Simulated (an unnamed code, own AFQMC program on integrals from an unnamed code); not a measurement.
# NH₄+ (singlet): AFQMC on the coupled-cluster ladder, cc-pVDZ

Aim: compute NH₄+ (singlet) with auxiliary-field quantum Monte Carlo on the same integrals as coupled cluster, and set the energies side by side.

Computed with the unnamed code, Gaussian basis, and an in-house AFQMC program on its integrals; all values are calculated. Level: cc-pVDZ, frozen cores.

Plan: PBE (unrestricted); r2SCAN (unrestricted); PBE0 (unrestricted); B3LYP (unrestricted); wB97M-V (unrestricted); B2PLYP (unrestricted); CCSD(T) on RHF; CCSDT(Q) on RHF; Phaseless AFQMC, CISD trial on RHF; Phaseless AFQMC, single-determinant trial on RHF; Free-projection AFQMC, CISD trial on RHF; Phaseless AFQMC, CISD trial on RHF; Phaseless AFQMC, single-determinant trial on RHF; UHF.

1 further run of the same task is left out (it didn't finish).

### Step 1. The system

The geometry is a PBE0/def2-TZVP stationary point (not a proven minimum).

5 atoms, charge 1, spin multiplicity 1.

Atoms are counted from 1 here; the program's logs count them from 0.

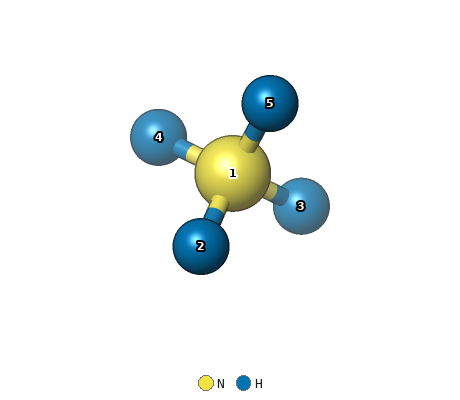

The geometry (nitrogen yellow, hydrogen blue); atoms are numbered from 1 in the order of the file.

### Step 2. PBE (unrestricted)

Contents of in.yaml:

```yaml
crystal:
  periodic: [false, false, false]
  atoms:
    - {symbol: N, position_ang: [0.000000, 0.000000, 0.000000]}
    - {symbol: H, position_ang: [0.590343, 0.592302, 0.590214]}
    - {symbol: H, position_ang: [-0.592921, -0.588246, 0.591684]}
    - {symbol: H, position_ang: [-0.588983, 0.589598, -0.594267]}
    - {symbol: H, position_ang: [0.591561, -0.593654, -0.587631]}
basis:
  gaussian: {orbitals: cc-pVDZ}
total_charge: 1
magnetization: {spin_polarized: true, initial_magnetization: 0}
hamiltonian: {xc: {name: PBE}}
output: {orbitals: {seedname: orbitals}}
```

Run with:

```bash
> dft run in.yaml --threads 1 --pin off --events-out ev --progress --plain --max-ram 1843MiB
```

The program printed:

```text
Functional definition: PBE
  name "PBE"
  cite "Perdew, Burke & Ernzerhof, Phys. Rev. Lett. 77, 3865 (1996) doi:10.1103/PhysRevLett.77.3865"
  parent pbe
  parameter kappa = 0.804
  parameter beta = 0.06672455060314922
  exchange = pbe_x(kappa = kappa, mu = beta*pi^2/3)
  correlation = pbe_c(beta = beta)
430 factors; their error is unknown
mean field evaluation 1: about -1531.0738 eV, gradient 6.4e1 eV
mean field evaluation 2: about -1514.8582 eV, gradient 8.1e1 eV
mean field evaluation 4: about -1546.2181 eV, gradient 3.4e-1 eV
mean field evaluation 8: about -1546.2063 eV, gradient 1.4e-3 eV
mean field -1546.20626438 eV, -56.8220321597 hartree, gradient 1.3e-5 eV, S^2 0.000000; 0 other end points of the search recorded, 0 dependent functions left out
reference -1546.20628519 eV, -56.8220329244 hartree; 5, 5 occupied and 29, 29 virtual orbitals, 430 factors
Total energy: -1546.20628519 eV, -56.8220329244 hartree
```

Run time: 0.54 s. Hardware: 1 thread of Arm Neoverse V1, shared host.

From the report: ⟨S²⟩ of the determinant 0.000 (pure singlet: 0.00).

### Step 3. r2SCAN (unrestricted)

in.yaml: that of step 2 with these lines changed.

```diff
@@ -12,3 +12,2 @@
 magnetization: {spin_polarized: true, initial_magnetization: 0}
-hamiltonian: {xc: {name: PBE}}
-output: {orbitals: {seedname: orbitals}}
+hamiltonian: {xc: {name: r2SCAN}}
```

Launched as before.

The program printed:

```text
Functional definition: r2SCAN
  name "r2SCAN"
  cite "Furness, Kaplan, Ning, Perdew & Sun, J. Phys. Chem. Lett. 11, 8208 (2020) doi:10.1021/acs.jpclett.0c02405"
  cite "Furness, Kaplan, Ning, Perdew & Sun, J. Phys. Chem. Lett. 11, 9248 (2020) doi:10.1021/acs.jpclett.0c03077"
  parent r2scan
  parameter k0 = 0.174
  parameter k1 = 0.065
  parameter a1 = 4.9479
  exchange = r2scan_x(k0 = k0, k1 = k1, a1 = a1)
  correlation = r2scan_c
430 factors; their error is unknown
mean field evaluation 1: about -1534.6549 eV, gradient 5.9e1 eV
mean field evaluation 2: about -1527.4810 eV, gradient 6.7e1 eV
mean field evaluation 4: about -1547.3814 eV, gradient 1.5e-1 eV
mean field evaluation 8: about -1547.3693 eV, gradient 9.6e-2 eV
mean field -1547.36934864 eV, -56.8647747179 hartree, gradient 7.0e-6 eV, S^2 0.000000; 0 other end points of the search recorded, 0 dependent functions left out
reference -1547.36935462 eV, -56.8647749376 hartree; 5, 5 occupied and 29, 29 virtual orbitals, 430 factors
Total energy: -1547.36935462 eV, -56.8647749376 hartree
```

It took 1.2 s on 1 thread of Arm Neoverse V1, shared host.

From the report: ⟨S²⟩ of the determinant 0.000 (pure singlet: 0.00).

### Step 4. PBE0 (unrestricted)

in.yaml: that of step 3 with these lines changed.

```diff
@@ -12,2 +12,3 @@
 magnetization: {spin_polarized: true, initial_magnetization: 0}
-hamiltonian: {xc: {name: r2SCAN}}
+hamiltonian: {xc: {name: PBE0}}
+output: {orbitals: {seedname: orbitals}}
```

Same command.

The program printed:

```text
Functional definition: PBE0
  name "PBE0"
  cite "Adamo & Barone, J. Chem. Phys. 110, 6158 (1999) doi:10.1063/1.478522"
  cite "Perdew, Burke & Ernzerhof, Phys. Rev. Lett. 77, 3865 (1996) doi:10.1103/PhysRevLett.77.3865"
  parent pbe
  parameter a = 0.25
  parameter kappa = 0.804
  parameter beta = 0.06672455060314922
  exchange = (1 - a)*pbe_x(kappa = kappa, mu = beta*pi^2/3) + a*exact_x
  correlation = pbe_c(beta = beta)
304 factors; integrals over basis functions are off by at most 1.3e-3 eV
mean field evaluation 1: about -1535.9196 eV, gradient 5.4e1 eV
mean field evaluation 2: about -1533.1494 eV, gradient 5.6e1 eV
mean field evaluation 4: about -1546.4976 eV, gradient 4.7e-2 eV
mean field evaluation 8: about -1546.4974 eV, gradient 2.7e-4 eV
mean field -1546.49737220 eV, -56.8327301749 hartree, gradient 1.5e-5 eV, S^2 0.000000; 0 other end points of the search recorded, 0 dependent functions left out
reference -1546.49738657 eV, -56.8327307028 hartree; 5, 5 occupied and 29, 29 virtual orbitals, 304 factors
Total energy: -1546.49738657 eV, -56.8327307028 hartree
```

It took 0.54 s on 1 thread of Arm Neoverse V1, shared host.

From the report: ⟨S²⟩ of the determinant 0.000 (pure singlet: 0.00).

### Step 5. B3LYP (unrestricted)

in.yaml: that of step 4 with these lines changed.

```diff
@@ -12,3 +12,2 @@
 magnetization: {spin_polarized: true, initial_magnetization: 0}
-hamiltonian: {xc: {name: PBE0}}
-output: {orbitals: {seedname: orbitals}}
+hamiltonian: {xc: {name: B3LYP}}
```

Same command.

The program printed, shortened:

```text
Functional definition: B3LYP
  name "B3LYP"
  cite "Stephens, Devlin, Chabalowski & Frisch, J. Phys. Chem. 98, 11623 (1994) doi:10.1021/j100096a001"
  cite "Becke, Phys. Rev. A 38, 3098 (1988) doi:10.1103/PhysRevA.38.3098"
  cite "Lee, Yang & Parr, Phys. Rev. B 37, 785 (1988) doi:10.1103/PhysRevB.37.785"
  cite "Vosko, Wilk & Nusair, Can. J. Phys. 58, 1200 (1980) doi:10.1139/p80-159"
[...]
304 factors; integrals over basis functions are off by at most 1.3e-3 eV
[...]
mean field -1548.31473556 eV, -56.8995170464 hartree, gradient 1.9e-5 eV, S^2 0.000000; 0 other end points of the search recorded, 0 dependent functions left out
reference -1548.31487296 eV, -56.8995220959 hartree; 5, 5 occupied and 29, 29 virtual orbitals, 304 factors
Total energy: -1548.31487296 eV, -56.8995220959 hartree
```

It took 0.54 s on 1 thread of Arm Neoverse V1, shared host.

From the report: ⟨S²⟩ of the determinant 0.000 (pure singlet: 0.00).

### Step 6. wB97M-V (unrestricted)

in.yaml: that of step 5 with these lines changed.

```diff
@@ -12,2 +12,3 @@
 magnetization: {spin_polarized: true, initial_magnetization: 0}
-hamiltonian: {xc: {name: B3LYP}}
+hamiltonian: {xc: {name: wB97M-V}}
+output: {orbitals: {seedname: orbitals}}
```

Same command.

The program printed, shortened:

```text
Functional definition: wB97M-V
  name "wB97M-V"
  cite "Mardirossian & Head-Gordon, J. Chem. Phys. 144, 214110 (2016) doi:10.1063/1.4952647"
  cite "Becke, J. Chem. Phys. 107, 8554 (1997) doi:10.1063/1.475007"
  cite "Vydrov & Van Voorhis, J. Chem. Phys. 133, 244103 (2010) doi:10.1063/1.3521275"
  # Of w^i u^j: cxij and so on, Table III.
[...]
  gx(w, u) = 1 - cx + cx01*u + cx10*w
  gss(w, u) = css00 + css04*u^4 + css10*w + css20*w^2 + css43*w^4*u^3
  gos(w, u) = cos00 + cos10*w + (cos20 + cos21*u)*w^2 + (cos60 + cos61*u)*w^6
[...]
      + integral(e_c_pw_mod_opposite_spin*gos(b97_w_opposite, b97_u_opposite)) + vv10(b, c)
304 factors; integrals over basis functions are off by at most 1.3e-3 eV
110 factors; integrals over basis functions are off by at most 1.3e-6 eV
[...]
mean field -1547.24356588 eV, -56.8601522867 hartree, gradient 2.8e-6 eV, S^2 0.000000; 0 other end points of the search recorded, 0 dependent functions left out
reference -1547.24358863 eV, -56.8601531229 hartree; 5, 5 occupied and 29, 29 virtual orbitals, 304 factors
Total energy: -1547.24358863 eV, -56.8601531229 hartree
```

Run time: 2 s. Hardware: 1 thread of Arm Neoverse V1, shared host.

From the report: ⟨S²⟩ of the determinant 0.000 (pure singlet: 0.00).

### Step 7. B2PLYP (unrestricted)

in.yaml: that of step 6 with these lines changed.

```diff
@@ -12,3 +12,3 @@
 magnetization: {spin_polarized: true, initial_magnetization: 0}
-hamiltonian: {xc: {name: wB97M-V}}
-output: {orbitals: {seedname: orbitals}}
+hamiltonian: {xc: {name: B2PLYP}}
+correlation: {electrons: outside_noble_gas}
```

Launched as before.

The program printed, shortened:

```text
Functional definition: B2PLYP
  name "B2PLYP"
  cite "Grimme, J. Chem. Phys. 124, 034108 (2006) doi:10.1063/1.2148954"
  cite "Becke, Phys. Rev. A 38, 3098 (1988) doi:10.1103/PhysRevA.38.3098"
  cite "Lee, Yang & Parr, Phys. Rev. B 37, 785 (1988) doi:10.1103/PhysRevB.37.785"
[...]
304 factors; integrals over basis functions are off by at most 1.3e-3 eV
[...]
mean field -1544.99271763 eV, -56.7774351392 hartree, gradient 2.2e-6 eV, S^2 0.000000; 0 other end points of the search recorded, 0 dependent functions left out
1 core orbitals not correlated: weight in the atoms' cores, before any rotation towards them, 1.000 or more for the frozen orbitals, at most 0.000 for the correlated occupied ones
reference -1544.99280170 eV, -56.7774382288 hartree; 4, 4 occupied and 29, 29 virtual orbitals, 304 factors
second order -6.03447454 eV of doubles, -0.00000000 eV of singles
Total energy: -1546.62210983 eV, -56.8373141981 hartree
```

It took 0.6 s on 1 thread of Arm Neoverse V1, shared host.

From the report: ⟨S²⟩ of the determinant 0.000 (pure singlet: 0.00).

### Step 8. CCSD(T) on RHF

in.yaml: that of step 7 with these lines changed.

```diff
@@ -11,4 +11,3 @@
 total_charge: 1
-magnetization: {spin_polarized: true, initial_magnetization: 0}
-hamiltonian: {xc: {name: B2PLYP}}
-correlation: {electrons: outside_noble_gas}
+magnetization: {spin_polarized: false}
+correlation: {method: ccsd_t, electrons: outside_noble_gas, hamiltonian_folder: ham}
```

Same command.

The program printed, shortened:

```text
Functional definition: HF
  name "HF"
  cite "Fock, Z. Phys. 61, 126 (1930) doi:10.1007/BF01340294"
  parent pbe
[...]
304 factors; integrals over basis functions are off by at most 1.3e-3 eV
[...]
mean field -1538.66827547 eV, -56.5450161766 hartree, gradient 8.0e-7 eV, S^2 0.000000; 0 other end points of the search recorded, 0 dependent functions left out
1 core orbitals not correlated: weight in the atoms' cores, before any rotation towards them, 1.000 or more for the frozen orbitals, at most 0.000 for the correlated occupied ones
reference -1538.66827547 eV, -56.5450161766 hartree; 4, 4 occupied and 29, 29 virtual orbitals, 304 factors
second order -5.04901541 eV of doubles, -0.00000000 eV of singles
cycle   1  -5.40203867 eV  change   -3.5e-1 eV  update   3.5e-2
[...]
cycle   7  -5.54509342 eV  change   -3.8e-6 eV  update   3.3e-6
perturbative correction -0.09982904 eV, -0.0036686494 hartree
Total energy: -1544.31319793 eV, -56.7524632507 hartree
```

It took 0.21 s on 1 thread of Arm Neoverse V1, shared host.

From the report: correlation -5.6449 eV; T1 0.005; largest double amplitude 0.03.

This run also writes the integrals to the folder ham.

### Step 9. CCSDT(Q) on RHF

in.yaml: that of step 8 with these lines changed.

```diff
@@ -12,2 +12,2 @@
 magnetization: {spin_polarized: false}
-correlation: {method: ccsd_t, electrons: outside_noble_gas, hamiltonian_folder: ham}
+correlation: {method: ccsdt_q, electrons: outside_noble_gas}
```

Launched as before.

The program printed, shortened:

```text
Functional definition: HF
  name "HF"
  cite "Fock, Z. Phys. 61, 126 (1930) doi:10.1007/BF01340294"
  parent pbe
[...]
637 factors; integrals over basis functions are off by at most 1.1e-7 eV
[...]
mean field -1538.66827429 eV, -56.5450161333 hartree, gradient 8.0e-7 eV, S^2 0.000000; 0 other end points of the search recorded, 0 dependent functions left out
1 core orbitals not correlated: weight in the atoms' cores, before any rotation towards them, 1.000 or more for the frozen orbitals, at most 0.000 for the correlated occupied ones
reference -1538.66827429 eV, -56.5450161333 hartree; 4, 4 occupied and 29, 29 virtual orbitals, 637 factors
second order -5.04902571 eV of doubles, -0.00000000 eV of singles
cycle   1  -5.40201565 eV  change   -3.5e-1 eV  update   4.2e-2
[...]
cycle   9  -5.65203365 eV  change    2.1e-7 eV  update   6.8e-7
perturbative correction -0.00732524 eV, -0.0002691974 hartree
Total energy: -1544.32763317 eV, -56.7529937361 hartree
```

Run time: 1.4 s. Hardware: 1 thread of Arm Neoverse V1, shared host.

From the report: correlation -5.6594 eV; T1 0.005; largest double amplitude 0.03.

### Step 10. Phaseless AFQMC, CISD trial on RHF

It reads the integrals that the CCSD(T) run on this determinant wrote.

Run with:

```bash
> afqmc ham --method phaseless --trial cisd --walkers 90 --populations 1 --least-time 40 --time-step 0.005 --steps-per-block 50 --equilibration-blocks 28 --max-blocks 300 --target-error 0.00034 --factor-cut 1e-05 --seed 74 --release-times 0.24,0.51,0.99,1.62,2.4 --release-step 0.03 --release-every 4 --taylor-order 6
```

The program printed:

```text
orbitals 33  electrons 4 4  factors 258 of 304
reference energy -56.54501618 Eh
CCSD correlation -0.20377826 Eh in 7 cycles, weight of the determinant in the CISD state 0.9383
energy of the start -56.748795 Eh
 block  time / (1/Eh)  mean weight  energy / Eh
     1     0.250  1.0009  -56.747890
     2     0.500  1.0026  -56.751027
     3     0.750  0.9979  -56.750402
     4     1.000  0.9997  -56.752559
     5     1.250  1.0004  -56.754300
     6     1.500  0.9997  -56.752891
     7     1.750  0.9985  -56.752902
     8     2.000  1.0007  -56.752117
     9     2.250  1.0034  -56.754215
    10     2.500  0.9979  -56.751616
    13     3.250  1.0008  -56.758672
    17     4.250  1.0013  -56.760828
    21     5.250  0.9990  -56.758612
    25     6.250  0.9998  -56.753134
    29     7.250  1.0017  -56.752877
    33     8.250  1.0001  -56.750935
    37     9.250  0.9991  -56.752189
    41    10.250  1.0014  -56.751621
    45    11.250  0.9997  -56.751498
    49    12.250  1.0019  -56.750436
    53    13.250  0.9971  -56.750113
    57    14.250  0.9976  -56.751054
    61    15.250  1.0030  -56.752809
    65    16.250  1.0010  -56.752484
    69    17.250  0.9994  -56.751885
    73    18.250  1.0018  -56.752388
    77    19.250  1.0005  -56.759356
    81    20.250  0.9995  -56.752954
    85    21.250  1.0007  -56.749518
    89    22.250  1.0000  -56.752224
    93    23.250  0.9979  -56.756398
    97    24.250  1.0006  -56.753618
   101    25.250  1.0018  -56.753198
   105    26.250  0.9993  -56.751675
   109    27.250  0.9997  -56.753381
   113    28.250  1.0015  -56.753911
   117    29.250  0.9997  -56.751078
   121    30.250  0.9995  -56.759308
   125    31.250  1.0013  -56.753971
   129    32.250  1.0008  -56.752254
   133    33.250  1.0002  -56.753136
   137    34.250  0.9997  -56.755041
   141    35.250  1.0035  -56.753458
   145    36.250  1.0030  -56.751948
   149    37.250  0.9988  -56.754979
   153    38.250  1.0003  -56.751872
   157    39.250  1.0010  -56.752013
   161    40.250  1.0011  -56.751647
   165    41.250  0.9999  -56.752601
   169    42.250  0.9995  -56.752275
   173    43.250  0.9989  -56.753682
   177    44.250  0.9988  -56.751425
   181    45.250  0.9980  -56.753902
   185    46.250  0.9992  -56.751159
blocks merged  error / Eh  count
     1  0.000175  160
     2  0.000195  80
     4  0.000204  40
     8  0.000210  20
    16  0.000191  10
released: time / (1/Eh)  energy / Eh  error  mean overlap
  0.24  -56.752968  0.000258  1.0003
  0.51  -56.753202  0.000229  1.0023
  0.99  -56.753087  0.000275  0.9988
  1.62  -56.752875  0.000256  1.0106
  2.40  -56.752926  0.000263  0.9962
energy -56.752857 +/- 0.000210 Eh
```

Energy -1544.3239 ± 0.0057 eV. Caveats: constraint bias not in the error.

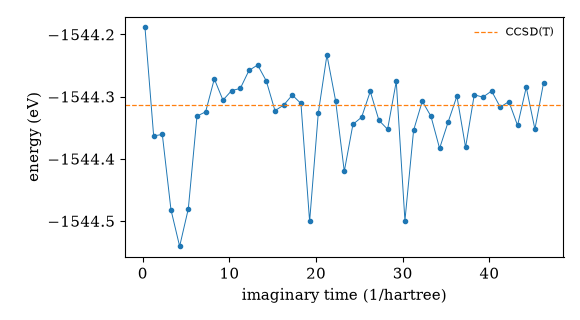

Block energies along the walk.

### Step 11. Phaseless AFQMC, single-determinant trial on RHF

It reads the integrals that the CCSD(T) run on this determinant wrote.

Run with:

```bash
> afqmc ham --method phaseless --trial hf --walkers 180 --populations 1 --least-time 40 --time-step 0.005 --steps-per-block 20 --equilibration-blocks 112 --max-blocks 600 --target-error 0.00102 --factor-cut 1e-05 --seed 7813 --taylor-order 6
```

The program printed:

```text
orbitals 33  electrons 4 4  factors 258 of 304
reference energy -56.54501618 Eh
CCSD correlation -0.20377826 Eh in 7 cycles, weight of the determinant in the CISD state 0.9383
energy of the start -56.545016 Eh
 block  time / (1/Eh)  mean weight  energy / Eh
     1     0.100  1.0005  -56.604612
     2     0.200  0.9989  -56.643817
     3     0.300  1.0012  -56.673381
     4     0.400  1.0002  -56.687532
     5     0.500  1.0011  -56.710376
     6     0.600  1.0021  -56.728641
     7     0.700  1.0024  -56.729077
     8     0.800  1.0004  -56.737014
     9     0.900  0.9992  -56.734664
    10     1.000  1.0019  -56.729184
    18     1.800  1.0005  -56.744685
    35     3.500  1.0005  -56.748321
    52     5.200  0.9996  -56.749229
    69     6.900  1.0001  -56.754344
    86     8.600  1.0007  -56.754742
   103    10.300  0.9996  -56.748432
   120    12.000  1.0009  -56.761741
   137    13.700  0.9994  -56.768327
   154    15.400  1.0015  -56.757947
   171    17.100  0.9994  -56.755052
   188    18.800  0.9987  -56.756196
   205    20.500  0.9994  -56.757243
   222    22.200  1.0006  -56.740274
   239    23.900  1.0015  -56.736795
   256    25.600  1.0005  -56.748977
   273    27.300  1.0010  -56.753130
   290    29.000  0.9986  -56.741425
   307    30.700  0.9987  -56.759538
   324    32.400  1.0004  -56.758502
   341    34.100  1.0003  -56.770783
   358    35.800  0.9991  -56.736873
   375    37.500  1.0009  -56.759437
   392    39.200  0.9993  -56.746040
   409    40.900  0.9990  -56.730507
   426    42.600  1.0005  -56.729441
   443    44.300  1.0006  -56.754343
   460    46.000  1.0022  -56.765977
   477    47.700  0.9997  -56.744796
   494    49.400  0.9989  -56.764610
   511    51.100  0.9990  -56.736387
   528    52.800  0.9995  -56.730958
   545    54.500  1.0011  -56.750411
   562    56.200  1.0021  -56.727464
   579    57.900  0.9994  -56.764806
   596    59.600  0.9987  -56.746073
   613    61.300  1.0011  -56.751479
   630    63.000  1.0007  -56.772154
   647    64.700  1.0011  -56.744239
   664    66.400  1.0021  -56.756412
   681    68.100  0.9997  -56.748653
   698    69.800  1.0011  -56.737434
blocks merged  error / Eh  count
     1  0.000621  600
     2  0.000820  300
     4  0.001053  150
     8  0.001289  75
    16  0.001565  37
    32  0.001585  18
    64  0.001521  9
energy -56.749353 +/- 0.001585 Eh
```

Energy -1544.2286 ± 0.0431 eV. Caveats: constraint bias not in the error; error above the target.

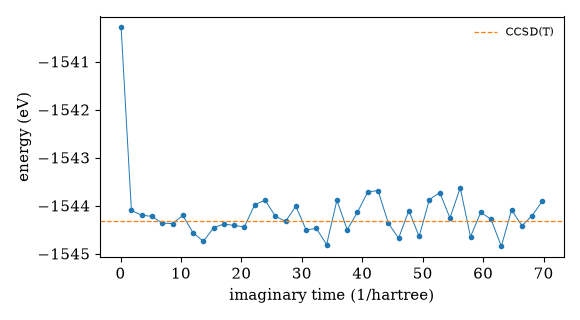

Block energies along the walk.

### Step 12. Free-projection AFQMC, CISD trial on RHF

It reads the integrals that the CCSD(T) run on this determinant wrote.

Run with:

```bash
> afqmc ham --method free --trial cisd --walkers 90 --time-step 0.03 --max-blocks 80 --target-error 0.00034 --factor-cut 1e-05 --seed 7629 --times 0,0.3,0.6,1.2,1.8,2.4,3.6,4.8,6 --taylor-order 8
```

The program printed:

```text
orbitals 33  electrons 4 4  factors 258 of 304
reference energy -56.54501618 Eh
CCSD correlation -0.20377826 Eh in 7 cycles, weight of the determinant in the CISD state 0.9383
repeat  energy at the last time / Eh  error
    10  -56.752970  0.000686
    20  -56.753319  0.000563
    30  -56.753837  0.001087
    40  -56.753535  0.000823
    50  -56.753307  0.000689
    60  -56.753447  0.000615
    70  -56.753198  0.000549
    80  -56.753128  0.000492
time / (1/Eh)  energy / Eh  error  mean overlap
  0.00  -56.748664  0.000169  1.0660
  0.30  -56.752023  0.000158  1.0607
  0.60  -56.752701  0.000151  1.0640
  1.20  -56.753107  0.000160  1.0629
  1.80  -56.752900  0.000194  1.0734
  2.40  -56.753434  0.000240  1.0595
  3.60  -56.752882  0.000239  1.0661
  4.80  -56.752864  0.000337  1.0772
  6.00  -56.753128  0.000492  1.0460
energy -56.753128 +/- 0.000492 Eh
```

Energy -1544.3313 ± 0.0134 eV. Caveats: remainder of the start not in the error.

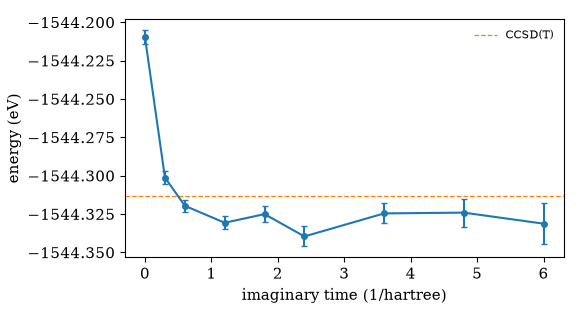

Energy against projection time, with error bars.

(Part 1 of 2 ends here.)
